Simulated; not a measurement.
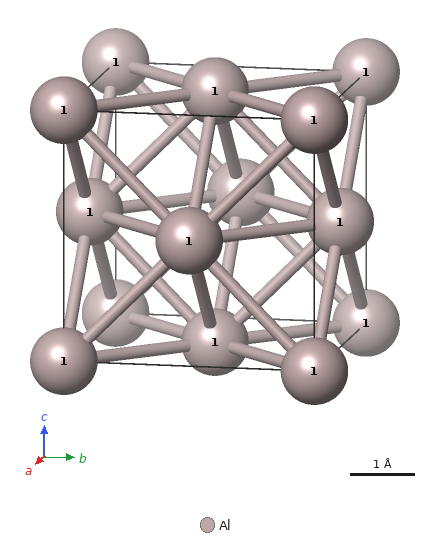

The structure (ball-and-stick view of the cell 4 times as large as that of the calculation, set on its symmetry axes, seen slightly off an axis; atoms are numbered from 1 in the order of the input). Near neighbours in the crystal (not all of them lie inside the picture): Al has 12 Al at 2.86 Å.

## Single-point calculation, with input and output: Al

System: Al (Fm-3m, 1 atom in the cell).
Method: DFT, r2SCAN, PAW, plane waves, scalar-relativistic, no spin polarisation.

The structure derives from an entry of the Crystallography Open Database. It belongs to a series of runs on one base structure; here: Broyden, beta 0.7, history 4, no preconditioner. Figures and captions count atoms from 1; the log counts them from 0 in places.

**Input**
```yaml
crystal:
  lattice:
    - [0.0, 2.02522, 2.02522]
    - [2.02522, 0.0, 2.02522]
    - [2.02522, 2.02522, 0.0]
  atoms:
    - { symbol: Al, position: [0.0, 0.0, 0.0] }
hamiltonian:
  xc: r2scan
  pseudopotentials: { kind: paw }
basis:
  ecutwfc: 500
kpoints:
  mp_grid: { grid: [11, 11, 11] }
scf:
  occupations: { method: fermi_dirac, width: 0.1 }
  lower_state_search: "off"
  algorithm: density_mixing
  max_iter: 60
  mixing: { algorithm: broyden, ndim: 4, beta: 0.7, preconditioner: none }
output:
  forces: true
  stress: true
```

Run on 2 threads of AMD EPYC (Zen 3), 16 GiB of memory available, shared host.

Launch command:
```bash
dft run input.yaml --threads 2 --pin off --max-ram 5120MiB --backend cpu --events-out ev --progress --plain --runs-dir out
```

**What the program printed**
```
Engine: dft, x86_64-unknown-linux-gnu
Pseudopotentials: kind: paw
Pseudopotential: Al, paw, valence charge 3, recommended cutoff 500 eV (meta_gga), Al.paw
Functional definition: r2SCAN
  parameter k0 = 0.174
  parameter k1 = 0.065
  parameter a1 = 4.9479
  exchange = r2scan_x(k0 = k0, k1 = k1, a1 = a1)
  correlation = r2scan_c
Crystal: 1 atoms, lattice volume = 16.613 Å³
Basis set: ecut = 500 eV, 411 PW (Γ), exchange–correlation on 96×96×96 points (64 copies of the dense FFT grid, shifted against one another)
Bands: 6, of which v1, the nominal top of the filled ones, is band 2 counted from 1 (1 counted from 0)
Symmetry: 48 space group operations
Space group: Fm-3m (ITA 225), of the structure as read, at distance tolerance 2.6e-5 Å
k-points: 56 of 1331
Non-local potential: Al, projectors of the file, l = 0: 2, l = 1: 2, l = 2: 1
PAW form: soft (Blöchl's): semilocal exchange-correlation on the pseudo side does not see the compensation charge
PAW frozen core: Al, regenerated for the run's functional (the file was generated under x = pbe(κ = 0.804, μ = 0.2195149727645171), c = pbe(β = 0.06672455060314922))
PAW one-centre angular grid: Al, 302 points (default); XC on 160 Gauss nodes
Initial density: superposition of atomic densities (neutral atoms: chi_scale 0, normalization atom), corrected by the library's trained network
Initial wavefunctions: pseudopotential atomic-orbital guess
Functional: x = r2scan, c = r2scan; τ floored in thin density (d = 2e-4 eV/Å³)
SCF iter   1: F=-540.415943 eV  HF=-540.408912 eV  |F-HF|=7.03e-3  |Δ(HF+E_count)|=         —  Δρ=3.36e-3  dr2=2.16e-3  dr2_τ=4.11e-3  ethr=1.77e-3  ⟨swp⟩=4.8  Hψ=2900  notcnv=0
SCF iter   2: F=-540.416440 eV  HF=-540.416476 eV  |F-HF|=3.58e-5  |Δ(HF+E_count)|=   7.56e-3  Δρ=1.58e-3  dr2=4.70e-4  dr2_τ=1.01e-6  ethr=7.20e-5  ⟨swp⟩=2.1  Hψ=1099  notcnv=0  defer=17  κ⁻¹=1.0e0(r=1)
SCF iter   3: F=-540.416444 eV  HF=-540.416443 eV  |F-HF|=5.93e-7  |Δ(HF+E_count)|=   3.28e-5  Δρ=3.68e-5  dr2=2.10e-7  dr2_τ=2.21e-8  ethr=1.57e-5  ⟨swp⟩=1.0  Hψ=318  notcnv=0  defer=17  κ⁻¹=8.6e-2(r=2)
SCF iter   4: F=-540.416444 eV  HF=-540.416444 eV  |F-HF|=2.00e-8  |Δ(HF+E_count)|=   6.78e-7  Δρ=7.85e-6  dr2=5.70e-9  dr2_τ=6.38e-11  ethr=3.33e-9  ⟨swp⟩=4.0  Hψ=737  notcnv=0
SCF 1 converged in 4 iterations: F = -540.416444 eV  dr2 = 5.70e-9
  greatest PAW one-centre occupation: 0.437 electrons in one spin orbital (limit 2), on the Al atom at site 0 (counted from 0), in its partial waves of l = 0
SCF converged after 4 iterations
Stability not checked: this state was not tested for a lower state beside it, because the mixer in use, unlike msr1, does not test its closes by its own steps (another_mixer; see scf.mixing.algorithm and scf.lower_state_search)
Free energy (F): -540.416444 eV
Harris-Foulkes:  -540.416444 eV  (|F-HF|=2.00e-8)
Internal energy: -540.404440 eV  (E = F + TS)
E sigma→0 (E₀):  -540.410442 eV
Entropy (-TS):   -0.012004 eV (-12.004 meV/atom)
Fermi energy:    7.918836 eV
--- Per-component energies (eV) ---
  E_band       = 9.624274
  E_kinetic    = 22.845367
  E_local      = 10.165522  (includes V_loc(G=0)·N_el)
  E_nonlocal   = 9.537433
  E_hartree    = 0.111560
  E_xc         = -36.613807
  E_vxc        = -31.023320  (∫ρ·V_xc dr)
  E_paw        = -473.042388  (= ΣΔE_a)
  E_vpaw       = -3.345314  (= ΣTr[D̂ρ^β])
  E_aug_tail   = -0.000001  (compensation charges beyond the density's cutoff)
  E_vtau       = 1.221465  (kinetic-family band-sum trace: ∫τ·v_τ [+ j·A + Jᵃ·Aᵃ] dr)
  E_ewald      = -73.348018
  E_core_change = -0.060108  (= ΣΔE_core)
  E_smearing   = -0.012004  (= −TS)
  E_closure    = -0.000000  (closes the sum)
  Σ components = -540.416444   (vs F -540.416444, Δ=0.00e0)
--- Forces (eV/Å), atoms counted from 1 ---
  atom   1  Al    -0.00000000     0.00000000     0.00000000
  max |Σ_I F_I| component: 1.20e-34 eV/Å
--- Stress (GPa, compression-positive) ---
       -3.386934      -0.000000       0.000000
       -0.000000      -3.386934      -0.000000
       -0.000000      -0.000000      -3.386934
  P = ⅓ Tr σ = -3.3869 GPa (-33.869 kbar)
```

**Key numbers**

```json
{"quantity": "outcome", "value": "converged"}
{"quantity": "space group (tolerance 0.01 Å)", "value": "Fm-3m (225)"}
{"quantity": "electrons treated", "value": "3"}
{"quantity": "free energy", "value": "−540.4164 eV"}
{"quantity": "Fermi energy", "value": "7.919 eV"}
{"quantity": "pressure", "value": "−3.39 GPa"}
{"quantity": "largest force (length of the vector)", "value": "under 0.001 eV/Å"}
{"quantity": "wall time", "value": "0.57 s (CPU time 0.94 s)"}
{"quantity": "peak memory", "value": "0.37 GiB"}
```
